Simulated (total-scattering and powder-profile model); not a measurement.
# When intensities mislead: texture in FeSb₂O₄

FeSb₂O₄ (space group P2₁/c, No. 14), a = 5.878 Å, b = 8.803 Å, c = 8.761 Å and β = 91.7° (computed by DFT). The lines were simulated for Cu Kα₁ and Kα₂ radiation, once for crystallites that point in all directions alike and once for a sample with a preferred orientation. Lines that stand closer than their width are drawn as one, and each pattern is scaled to its own strongest.

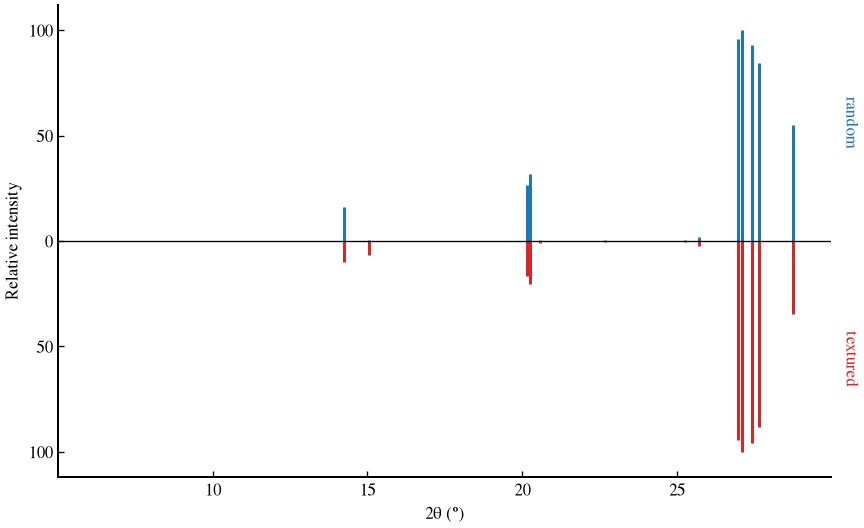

The clearest sign is the peak at 28.7°, (022): 55 % of the strongest in the random powder, 35 % in the textured one. The texture follows the March–Dollase function with parameter 0.5, under 1: crystallites lie mostly with (100) planes parallel to the sample's surface, as plates do, and reflections of planes near to them gain. The structure is taken as given: this run doesn't tell whether it is the form that the compound takes at room conditions.
